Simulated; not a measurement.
# MnSi4: a trial structure relaxed

The task: take a trial cell of MnSi4 to zero force and stress.

Method: DFT PBE, scalar-relativistic, plane waves, PAW.

1 further run of the same task is left out (it didn't finish).

**1. Starting point**

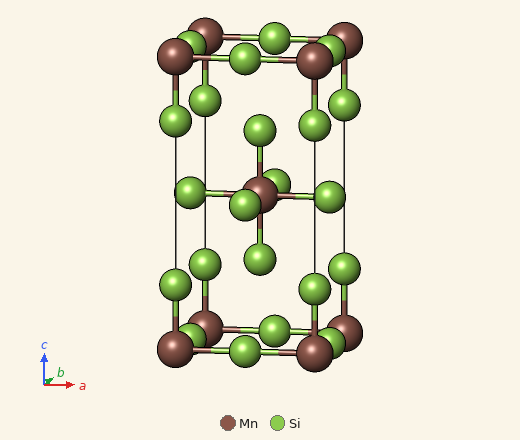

The starting structure, seen slightly off an axis (manganese brown, silicon green). Atoms on the faces are drawn again on the opposite ones. The cell drawn here is the conventional one.

Coordinates:

```
CELL_PARAMETERS angstrom
-2.20326 2.20326 4.57710
2.20326 -2.20326 4.57710
2.20326 2.20326 -4.57710
ATOMIC_POSITIONS crystal
Mn 0.00000 0.00000 0.00000
Si 0.78001 0.78001 0.00000
Si 0.50000 0.00000 0.50000
Si 0.00000 0.50000 0.50000
Si 0.21999 0.21999 0.00000
```

A structure generator made this guess: species swapped into a database cell of NbF4 (I4/mmm, No. 139), with Mn on the Nb sites and Si on the F sites. Lengths come from tabulated atomic sizes and are only a guess.

**2. A first look at the guess**

Input file input.yaml:

```yaml
crystal:
  lattice:
    - [-2.20325569, 2.20325569, 4.57710154]
    - [2.20325569, -2.20325569, 4.57710154]
    - [2.20325569, 2.20325569, -4.57710154]
  atoms:
    - { symbol: Mn, position: [0.0, 0.0, 0.0], spin: 4.0 }
    - { symbol: Si, position: [0.78001398, 0.78001398, 0.0] }
    - { symbol: Si, position: [0.5, 0.0, 0.5] }
    - { symbol: Si, position: [0.0, 0.5, 0.5] }
    - { symbol: Si, position: [0.21998602, 0.21998602, 0.0] }
basis:
  ecutwfc: 420
kpoints:
  mp_grid: { grid: [6, 6, 6] }
hamiltonian:
  xc: pbe
scf:
  occupations: { method: gaussian, width: 0.1 }
  lower_state_search: "off"
output:
  forces: true
  stress: true
  eigenvalues: true
  populations: true
magnetization:
  spin_polarized: true
```

Started as:

```console
$ dft run input.yaml --threads 1 --pin off --max-ram 2560MiB --backend cpu --events-out ev --progress --plain --runs-dir out
```

Output (excerpt; [...] marks lines left out):

```text
[...]
SCF converged after 16 iterations
Magnetization: 0.3354 μB (15.6677 up, 15.3323 down)
Absolute magnetization: 0.3710 μB (∫|ρ↑−ρ↓|, with the PAW one-centre terms)
Spin contamination: 0.0172 ħ² per cell (⟨S²⟩ above its minimum at these occupations)
Per-site moments (μB) at R_I (Å): [(0.2343390942134045, 0.8306911395093884), (0.002954692873758604, 0.8306911395093886), (-0.002245659370946827, 0.9088429721250001), (-0.0022456593709469595, 0.9088429721250001), (0.002954692873758636, 0.8306911395093884)]
Free energy (F): -6438.386884 eV
[...]
E sigma→0 (E₀):  -6438.376736 eV
Entropy (-TS):   -0.020295 eV (-4.059 meV/atom)
Fermi energy:    8.545885 eV
[...]
--- Forces (eV/Å), atoms counted from 1 ---
  atom   1  Mn    -0.00000000     0.00000000     0.00000000
  atom   2  Si    -0.00000000    -0.00000000    -3.62695588
  atom   3  Si    -0.00000000     0.00000000    -0.00000000
  atom   4  Si     0.00000000     0.00000000    -0.00000000
  atom   5  Si    -0.00000000     0.00000000     3.62695588
[...]
--- Stress (GPa, compression-positive) ---
       -2.738585       0.000000       0.000000
        0.000000      -2.738585      -0.000000
        0.000000      -0.000000      22.747674
  P = ⅓ Tr σ = 5.7568 GPa (57.568 kbar)
--- Band table (eV; the first three rows and the last of 60) ---
  k-point 0 ↑: bands = ["-70.4923", "-39.4592", "-39.3208", "-39.3208", "-3.1548", "2.1020", "2.2678", "3.1337", "5.0416", "5.0416", "5.6083", "5.6902", "5.6902", "6.1296", "6.8222", "7.9800", "9.1156", "9.1156", "9.6432", "9.9868", "10.6121", "10.6121", "14.7073"]
[...]
--- Löwdin populations: 5 sites ---
  site symbol       q [e]    m [muB]
     0     Mn     15.0391     0.2718
     1     Si      3.9634     0.0273
     2     Si      3.8277     0.0010
     3     Si      3.8277     0.0010
     4     Si      3.9634     0.0273
  spilling = 0.012213 (of n_electrons = 31.000000)
```

It took 29 s on 1 thread of AMD EPYC, shared host; peak memory 0.48 GiB.

Per atom:

```tsv
atom	moment in the atom's sphere (μB)	Löwdin electrons
Mn1	0.23	15.04
Si2	0.00	3.96
Si3	0.00	3.83
Si4	0.00	3.83
Si5	0.00	3.96
```

The Löwdin counts miss 0.38 of the 31 electrons, which the atomic orbitals do not span, so they are no charges.

The probe gives pressure 5.8 GPa, largest force 3.63 eV/Å, gap on this mesh none (metal). A guess like this is first relaxed loosely on the coarse mesh.

**3. A loose first relaxation**

input.yaml: that of step 2 with these lines changed.

```diff
@@ -27 +27,6 @@
   spin_polarized: true
+relax:
+  adjacent_minimum: "off"
+  f_tol: 0.04
+  max_steps: 70
+  cell: { stress_tol: 0.4 }
```

Started as:

```console
$ dft run input.yaml --threads 1 --pin off --max-ram 2560MiB --backend cpu --events-out ev --progress --plain --runs-dir out
```

Output:

```text
Warning: RAYON_NUM_THREADS=1 ignored (pool sized by the plan → 1); use --threads N
Engine: dft, x86_64-unknown-linux-gnu
Pseudopotentials: kind: paw
Pseudopotential: Mn, paw, valence charge 15, recommended cutoff 420 eV (normal), Mn.paw
Pseudopotential: Si, paw, valence charge 4, recommended cutoff 420 eV (normal), Si.paw
Functional definition: PBE
  parameter kappa = 0.804
  parameter beta = 0.06672455060314922
  exchange = pbe_x(kappa = kappa, mu = beta*pi^2/3)
  correlation = pbe_c(beta = beta)
Crystal: 5 atoms, lattice volume = 88.875 Å³
Basis set: ecut = 420 eV, 1751 PW (Γ), exchange–correlation on 80×80×80 points (8 copies of the dense FFT grid, shifted against one another)
Bands: 23, of which v1, the nominal top of the filled ones, is band 16 counted from 1 (15 counted from 0)
Symmetry: 16 space group operations
Space group: I4/mmm (ITA 139), of the structure as read, at distance tolerance 4.5e-5 Å
Magnetic group: BNS 139.531 (UNI 1191), of the structure as read, at distance tolerance 4.5e-5 Å
k-points: 30 of 216
Non-local potential: Mn, projectors of the file, l = 0: 3, l = 1: 2, l = 2: 3, l = 3: 1
Non-local potential: Si, projectors of the file, l = 0: 2, l = 1: 2, l = 2: 2
PAW form: soft (Blöchl's): semilocal exchange-correlation on the pseudo side does not see the compensation charge
PAW one-centre angular grid: Mn, 590 points (default); XC on 64 Gauss nodes
PAW one-centre angular grid: Si, 110 points (default); XC on 64 Gauss nodes
Initial density: superposition of atomic densities (chi_scale 0.1, normalization cell)
Starting moments: Σ|m| = 4 μB on 1 of 5 sites
Initial wavefunctions: pseudopotential atomic-orbital guess
Functional: x = pbe(κ = 0.804, μ = 0.2195149727645171), c = pbe(β = 0.06672455060314922)
SCF iter   1: F=—  HF=-6442.268187 eV  |F-HF|=—  |Δ(HF+E_count)|=         —  Δρ=1.82e-1 (↑3.22e-2 ↓1.82e-1)  dr2=4.56e1  dr2_m=8.05e0  M=0.922 μB ∫|m|=1.466 μB  β_m=0.30  ethr=3.10e-3  ⟨swp⟩=6.2  Hψ=7006  notcnv=0
preconditioner: auto → Kerker (q_TF=auto, 2.289 Å⁻¹)  [metal: Δε(μ)=0.023 eV  Ē_g=7.722 eV  σ=0.100 eV  W_gap=0.13  n_scr=14 (ndim 8)  ℏωp=18.9 eV  f_vac=0.000  D(μ)=2.72/eV (n_scr^D=14)]
spin=Collinear: Kerker preconditioning applied to the charge; magnetization (m = ρ↑ − ρ↓) channel mixes plain (no charge-response kernel on spin).
SCF iter   2: F=—  HF=-6439.193296 eV  |F-HF|=—  |Δ(HF+E_count)|=    3.07e0  Δρ=1.41e-1 (↑1.41e-1 ↓4.53e-2)  dr2=8.32e0  dr2_m=6.03e0  M=1.378 μB ∫|m|=2.086 μB  β_m=0.30  ethr=3.10e-3  ⟨swp⟩=4.4  Hψ=3847  notcnv=0  defer=97
Mixer restart at iter 2: flushing history
spin-set hold released at iteration 2 (the charge has settled, or the pull on large starting moments outlasts its swing): the magnetisation degrees of freedom join the quasi-Newton model from the next iteration; the mixer history was flushed
SCF iter   3: F=—  HF=-6438.585631 eV  |F-HF|=—  |Δ(HF+E_count)|=   6.08e-1  Δρ=8.38e-2 (↑4.55e-2 ↓8.38e-2)  dr2=6.09e0  dr2_m=3.15e0  M=1.300 μB ∫|m|=1.866 μB  β_m=0.37  ethr=3.10e-3  ⟨swp⟩=3.1  Hψ=3380  notcnv=0  defer=94
SCF iter   4: F=—  HF=-6438.436221 eV  |F-HF|=—  |Δ(HF+E_count)|=   1.49e-1  Δρ=7.21e-2 (↑7.21e-2 ↓2.78e-2)  dr2=1.93e0  dr2_m=1.78e0  M=1.238 μB ∫|m|=1.742 μB  β_m=0.42  ethr=3.10e-3  ⟨swp⟩=3.7  Hψ=2727  notcnv=0  defer=89
SCF iter   5: F=—  HF=-6438.319086 eV  |F-HF|=—  |Δ(HF+E_count)|=   1.17e-1  Δρ=1.64e-2 (↑1.64e-2 ↓1.64e-2)  dr2=8.64e-2  dr2_m=2.10e-1  M=1.023 μB ∫|m|=1.299 μB  β_m=0.77  ethr=3.10e-3  ⟨swp⟩=2.7  Hψ=2946  notcnv=0  defer=86
SCF iter   6: F=—  HF=-6438.381701 eV  |F-HF|=—  |Δ(HF+E_count)|=   6.26e-2  Δρ=1.12e-2 (↑1.12e-2 ↓2.43e-3)  dr2=1.96e-1  dr2_m=1.83e-2  M=0.793 μB ∫|m|=0.921 μB  β_m=0.89  ethr=2.79e-4  ⟨swp⟩=2.5  Hψ=2531  notcnv=0  defer=86
SCF iter   7: F=—  HF=-6438.397963 eV  |F-HF|=—  |Δ(HF+E_count)|=   1.63e-2  Δρ=1.01e-2 (↑5.33e-3 ↓1.01e-2)  dr2=2.37e-1  dr2_m=4.90e-3  M=0.602 μB ∫|m|=0.665 μB  β_m=0.94  ethr=2.79e-4  ⟨swp⟩=2.4  Hψ=2309  notcnv=0  defer=91
SCF iter   8: F=—  HF=-6438.384682 eV  |F-HF|=—  |Δ(HF+E_count)|=   1.33e-2  Δρ=3.25e-3 (↑8.87e-4 ↓3.25e-3)  dr2=8.99e-3  dr2_m=2.38e-3  M=0.556 μB ∫|m|=0.612 μB  β_m=0.93  ethr=2.79e-4  ⟨swp⟩=1.8  Hψ=1892  notcnv=0  defer=86
SCF iter   9: F=—  HF=-6438.386341 eV  |F-HF|=—  |Δ(HF+E_count)|=   1.66e-3  Δρ=2.54e-3 (↑2.54e-3 ↓9.39e-4)  dr2=1.30e-2  dr2_m=6.31e-4  M=0.487 μB ∫|m|=0.536 μB  β_m=0.97  ethr=2.90e-5  ⟨swp⟩=2.1  Hψ=1911  notcnv=0  defer=86
SCF iter  10: F=—  HF=-6438.386783 eV  |F-HF|=—  |Δ(HF+E_count)|=   4.41e-4  Δρ=2.31e-3 (↑2.31e-3 ↓9.59e-4)  dr2=1.10e-2  dr2_m=4.18e-4  M=0.455 μB ∫|m|=0.503 μB  β_m=0.71  ethr=2.90e-5  ⟨swp⟩=1.0  Hψ=1319  notcnv=0  defer=86
SCF iter  11: F=—  HF=-6438.386597 eV  |F-HF|=—  |Δ(HF+E_count)|=   1.86e-4  Δρ=8.72e-4 (↑8.72e-4 ↓1.74e-4)  dr2=6.70e-4  dr2_m=2.02e-4  M=0.409 μB ∫|m|=0.453 μB  β_m=0.86  ethr=2.90e-5  ⟨swp⟩=1.3  Hψ=1339  notcnv=0  defer=86
SCF iter  12: F=—  HF=-6438.386856 eV  |F-HF|=—  |Δ(HF+E_count)|=   2.59e-4  Δρ=1.90e-4 (↑1.90e-4 ↓1.75e-4)  dr2=7.26e-6  dr2_m=2.51e-5  M=0.357 μB ∫|m|=0.395 μB  β_m=0.93  ethr=2.16e-6  ⟨swp⟩=2.2  Hψ=1963  notcnv=0  defer=86
SCF iter  13: F=—  HF=-6438.386884 eV  |F-HF|=—  |Δ(HF+E_count)|=   2.85e-5  Δρ=3.82e-5 (↑3.82e-5 ↓3.55e-5)  dr2=4.48e-6  dr2_m=2.58e-8  M=0.335 μB ∫|m|=0.371 μB  β_m=0.91  ethr=2.34e-8  ⟨swp⟩=3.1  Hψ=2620  notcnv=0  defer=83
iter 14 did not close the SCF: its close was put off for a magnetic moment that had not settled (scf_convergence_deferred on its scf_iter line)
SCF iter  14: F=-6438.386884 eV  HF=-6438.386884 eV  |F-HF|=2.98e-8  |Δ(HF+E_count)|=   3.28e-7  Δρ=7.26e-6 (↑6.57e-6 ↓7.26e-6)  dr2=9.48e-9  dr2_m=3.62e-8  M=0.336 μB ∫|m|=0.371 μB  β_m=0.96  ethr=3.23e-10  ⟨swp⟩=9.8  Hψ=7661  notcnv=0
iter 15 did not close the SCF: its close was put off for a magnetic moment that had not settled (scf_convergence_deferred on its scf_iter line)
SCF iter  15: F=-6438.386884 eV  HF=-6438.386884 eV  |F-HF|=6.12e-9  |Δ(HF+E_count)|=   6.67e-8  Δρ=1.79e-6 (↑1.31e-6 ↓1.79e-6)  dr2=8.22e-9  dr2_m=4.27e-10  M=0.335 μB ∫|m|=0.370 μB  β_m=0.98  ethr=3.06e-11  ⟨swp⟩=1.9  Hψ=4803  notcnv=0
SCF iter  16: F=-6438.386884 eV  HF=-6438.386884 eV  |F-HF|=5.88e-10  |Δ(HF+E_count)|=   1.51e-9  Δρ=5.71e-7 (↑3.87e-7 ↓5.71e-7)  dr2=7.23e-10  dr2_m=3.37e-11  M=0.335 μB ∫|m|=0.371 μB  ethr=2.65e-11  ⟨swp⟩=1.8  Hψ=3676  notcnv=0
SCF 1 converged in 16 iterations: F = -6438.386884 eV  dr2 = 7.23e-10
relax step   1: F+E_penalty+E_count = -6438.38688376 eV  Δ(F+E_penalty+E_count) = +0.000e0 eV  max|allowed force component| = 3.627e0 eV/Å  Δτ_max = 0.0000 Å  P = +5.757 GPa  Ω = 88.875 Å³  (16 SCF iters, dr2 threshold 1.00e-7 eV, accepted)
[... from here on, the SCF cycles and remarks between the steps are left out ...]
relax step   2: F+E_penalty+E_count = -6439.12601604 eV  Δ(F+E_penalty+E_count) = -7.391e-1 eV  max|allowed force component| = 9.720e-1 eV/Å  Δτ_max = 0.1944 Å  P = +1.764 GPa  Ω = 86.242 Å³  energy of the carried Pulay correction = +4.040e-4 eV  (12 SCF iters, dr2 threshold 5.00e-7 eV, accepted)
relax step   3: F+E_penalty+E_count = -6439.31552221 eV  Δ(F+E_penalty+E_count) = -1.895e-1 eV  max|allowed force component| = 5.949e-1 eV/Å  Δτ_max = 0.1597 Å  P = +1.749 GPa  Ω = 82.524 Å³  energy of the carried Pulay correction = +9.958e-4 eV  (10 SCF iters, dr2 threshold 5.00e-7 eV, accepted)
relax step   4: F+E_penalty+E_count = -6439.52183984 eV  Δ(F+E_penalty+E_count) = -2.063e-1 eV  max|allowed force component| = 5.009e-1 eV/Å  Δτ_max = 0.1606 Å  P = +0.598 GPa  Ω = 79.980 Å³  energy of the carried Pulay correction = +1.416e-3 eV  (12 SCF iters, dr2 threshold 5.00e-7 eV, accepted)
relax step   5: F+E_penalty+E_count = -6439.73576249 eV  Δ(F+E_penalty+E_count) = -2.139e-1 eV  max|allowed force component| = 3.908e-1 eV/Å  Δτ_max = 0.1412 Å  P = +1.504 GPa  Ω = 77.016 Å³  energy of the carried Pulay correction = +1.921e-3 eV  (12 SCF iters, dr2 threshold 5.00e-7 eV, accepted)
relax step   6: F+E_penalty+E_count = -6439.76488564 eV  Δ(F+E_penalty+E_count) = -2.912e-2 eV  max|allowed force component| = 2.368e-1 eV/Å  Δτ_max = 0.1539 Å  P = +3.428 GPa  Ω = 74.953 Å³  energy of the carried Pulay correction = +2.284e-3 eV  (14 SCF iters, dr2 threshold 5.00e-7 eV, accepted)
relax step   7: F+E_penalty+E_count = -6439.78258993 eV  Δ(F+E_penalty+E_count) = -1.770e-2 eV  max|allowed force component| = 2.162e-2 eV/Å  Δτ_max = 0.0068 Å  P = -2.372 GPa  Ω = 78.981 Å³  energy of the carried Pulay correction = +1.584e-3 eV  (12 SCF iters, dr2 threshold 5.00e-7 eV, accepted)
relax step   8: F+E_penalty+E_count = -6439.79841267 eV  Δ(F+E_penalty+E_count) = -1.582e-2 eV  max|allowed force component| = 1.921e-2 eV/Å  Δτ_max = 0.0008 Å  P = -0.036 GPa  Ω = 77.153 Å³  energy of the carried Pulay correction = +1.898e-3 eV  (11 SCF iters, dr2 threshold 5.00e-7 eV, accepted)
relax step   9: F+E_penalty+E_count = -6439.79824188 eV  Δ(F+E_penalty+E_count) = +1.708e-4 eV  max|allowed force component| = 1.958e-2 eV/Å  Δτ_max = 0.0000 Å  P = -0.031 GPa  Ω = 77.153 Å³  stress off target by 2.21e-1 GPa  SCF on the basis re-selected at this cell (its energy is not comparable with the rows above)  (8 SCF iters)
basis re-selected at this cell: Δ(F+E_penalty+E_count) = +1.708e-4 eV, ΔP = +0.005 GPa vs the last step (what re-selecting the basis moved, of the pressure what is left beyond the Pulay correction that the steps carried, after the strain that the cell walked since its last selection, with what the two solves' SCF thresholds leave and, on support functions, any second-order correction that the steps lacked; it is no measure of the basis error at this ecutwfc). The dense FFT grid was sized anew with the basis: this SCF ran on 36×36×36 points, the steps before it on 40×40×40, so part of this shift can come from that change (see relax.cell in the input reference). This SCF's stress stands 2.21e-1 GPa from its target on what of the cell is left free (relax.cell.stress_tol is 4.00e-1 GPa) and its largest allowed force component is 1.96e-2 eV/Å (relax.f_tol is 4.00e-2 eV/Å): within both
SCF converged after 8 iterations
Magnetization: 0.6435 μB (15.8218 up, 15.1782 down)
Absolute magnetization: 0.7938 μB (∫|ρ↑−ρ↓|, with the PAW one-centre terms)
Spin contamination: 0.0345 ħ² per cell (⟨S²⟩ above its minimum at these occupations)
Per-site moments (μB) at R_I (Å): [(0.6086144611801779, 0.9388437613858597), (0.0008819884637876693, 0.9388437613858599), (-0.004815609138186069, 0.9419040760318378), (-0.004815609138185968, 0.9419040760318378), (0.0008819884637875828, 0.9388437613858597)]
Free energy (F): -6439.798242 eV
Harris-Foulkes:  -6439.798242 eV  (|F-HF|=4.78e-10)
Internal energy: -6439.778430 eV  (E = F + TS)
E sigma→0 (E₀):  -6439.788336 eV
Entropy (-TS):   -0.019812 eV (-3.962 meV/atom)
Fermi energy:    10.419481 eV
--- Per-component energies (eV) ---
  E_band       = -225.344563
  E_kinetic    = 471.475810
  E_local      = -2942.744559  (includes V_loc(G=0)·N_el)
  E_nonlocal   = 341.791978
  E_hartree    = 1273.260127
  E_xc         = -337.664168
  E_vxc        = -336.644339  (∫ρ·V_xc dr)
  E_paw        = -3347.912416  (= ΣΔE_a)
  E_vpaw       = -305.741971  (= ΣTr[D̂ρ^β])
  E_aug_tail   = 0.000019  (compensation charges beyond the density's cutoff)
  E_ewald      = -1897.985221
  E_smearing   = -0.019812  (= −TS)
  E_closure    = 0.000000  (closes the sum)
  Σ components = -6439.798242   (vs F -6439.798242, Δ=0.00e0)
--- Forces (eV/Å), atoms counted from 1 ---
  atom   1  Mn    -0.00000000     0.00000000    -0.00000000
  atom   2  Si     0.00000000     0.00000000     0.01958019
  atom   3  Si     0.00000000    -0.00000000     0.00000000
  atom   4  Si     0.00000000     0.00000000     0.00000000
  atom   5  Si     0.00000000    -0.00000000    -0.01958019
  max |Σ_I F_I| component: 6.94e-18 eV/Å
--- Stress (GPa, compression-positive) ---
       -0.156587       0.000000       0.000000
        0.000000      -0.156587       0.000000
        0.000000      -0.000000       0.220553
  P = ⅓ Tr σ = -0.0309 GPa (-0.309 kbar)
--- Band table (eV; the first three rows and the last of 60) ---
  k-point 0 ↑: bands = ["-68.8596", "-37.6963", "-37.6963", "-37.6202", "-2.4088", "4.2585", "5.5157", "5.7037", "6.7142", "6.7142", "7.0024", "7.0024", "7.4890", "8.2076", "8.4324", "8.7669", "10.5645", "10.5645", "11.0339", "11.0679", "11.0679", "11.9889", "14.6074"]
  k-point 1 ↑: bands = ["-68.8595", "-37.6967", "-37.6967", "-37.6202", "-2.0285", "3.6906", "4.6454", "4.8502", "5.7695", "5.9887", "7.4034", "7.8316", "8.1538", "8.2485", "8.9694", "9.8660", "10.0711", "10.3350", "11.5728", "11.7094", "12.0468", "12.3562", "15.1780"]
  k-point 2 ↑: bands = ["-68.8594", "-37.6975", "-37.6975", "-37.6203", "-0.9211", "2.9277", "2.9968", "3.7859", "5.0053", "5.0076", "7.0449", "7.7593", "8.3272", "9.1959", "9.7736", "10.3862", "11.1600", "12.1021", "12.4648", "13.1409", "14.1307", "14.2853", "15.2231"]
  k-point 29 ↓: bands = ["-68.1646", "-37.0754", "-36.9509", "-36.9509", "-0.5171", "0.9132", "3.3964", "4.1891", "4.9430", "4.9430", "8.5389", "9.3309", "9.3309", "9.3740", "10.7350", "12.2329", "12.2329", "12.7330", "12.7330", "12.9961", "13.2435", "14.2166", "14.4142"]
--- Relaxed structure (8 steps of the walk, 8 accepted, 1 SCFs on fresh bases) ---
  F+E_penalty+E_count = -6439.79824188 eV   max|allowed force component| = 1.958e-2 eV/Å   (the final SCF, on the basis selected at the relaxed cell)
  cell:  # Å, volume = 77.1525 Å³
    - [-2.283403820683243, 2.283403820683243, 3.6993446750290055]
    - [2.283403820683243, -2.283403820683243, 3.6993446750290055]
    - [2.283403820683243, 2.283403820683243, -3.6993446750290055]
  atoms:
    - { symbol: Mn, position: [-1.2151701456137322e-18, -1.2151701456137322e-18, -3.70139046742446e-35] }
    - { symbol: Si, position: [0.6923799921307565, 0.6923799921307565, 1.2597720802202497e-34] }
    - { symbol: Si, position: [0.5, -1.2151701456137322e-18, 0.5] }
    - { symbol: Si, position: [-1.2151701456137322e-18, 0.5, 0.5] }
    - { symbol: Si, position: [0.3076200078692434, 0.3076200078692434, 9.058065078012465e-35] }
--- Löwdin populations: 5 sites ---
  site symbol       q [e]    m [muB]
     0     Mn     14.7978     0.6655
     1     Si      3.8694     0.0012
     2     Si      4.0231    -0.0071
     3     Si      4.0231    -0.0071
     4     Si      3.8694     0.0012
  spilling = 0.013460 (of n_electrons = 31.000000)
```

Wall time 3.4 min (1 thread of AMD EPYC, shared host); peak memory 0.52 GiB.

The steps of the relaxation:

| step | E - E(step 1) (eV/cell) | largest force component (eV/Å) | pressure (GPa) | volume (Å³) |
| --- | --- | --- | --- | --- |
| 1 | 0.0000 | 3.6270 | 5.76 | 88.88 |
| 2 | -0.7391 | 0.9720 | 1.76 | 86.24 |
| 3 | -0.9286 | 0.5949 | 1.75 | 82.52 |
| 4 | -1.1350 | 0.5009 | 0.60 | 79.98 |
| 5 | -1.3489 | 0.3908 | 1.50 | 77.02 |
| 6 | -1.3780 | 0.2368 | 3.43 | 74.95 |
| 7 | -1.3957 | 0.0216 | -2.37 | 78.98 |
| 8 | -1.4115 | 0.0192 | -0.04 | 77.15 |
| 9 | -1.4114 | 0.0196 | -0.03 | 77.15 |

Step 1 is the start. Step 9 repeats the geometry before it on a plane-wave basis chosen anew for that cell, so its energy need not be comparable with the rows above.

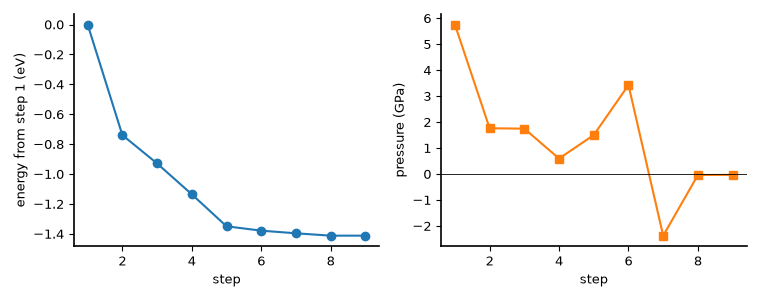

Energy and pressure along the relaxation.

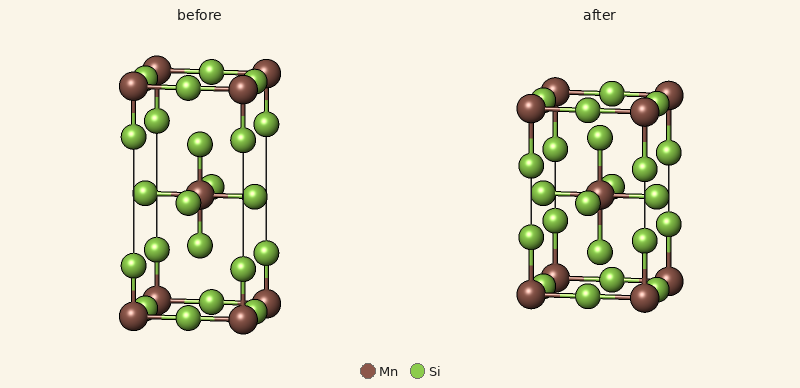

Before and after, at one scale.

Lengths and angles in the start's conventional setting:

|  | before | after | change |
| --- | --- | --- | --- |
| a (Å) | 4.407 | 4.567 | +3.6 % |
| b (Å) | 4.407 | 4.567 | +3.6 % |
| c (Å) | 9.154 | 7.399 | -19.2 % |
| volume (Å³/atom) | 17.78 | 15.43 | -13.2 % |
| shortest distance (Å) | 2.014 | 2.276 | +13.0 % |
| space group (0.01 Å) | I4/mmm | I4/mmm | same |

Forces and stress were held to the start's 16 operations: a distortion of lower symmetry was not tested.

Site by site:

```tsv
atom	moment in the atom's sphere (μB)	Löwdin electrons
Mn1	0.61	14.80
Si2	0.00	3.87
Si3	0.00	4.02
Si4	0.00	4.02
Si5	0.00	3.87
```

The Löwdin counts miss 0.42 of the 31 electrons, which the atomic orbitals do not span, so they are no charges.

(Continued in part 2 of 2.)
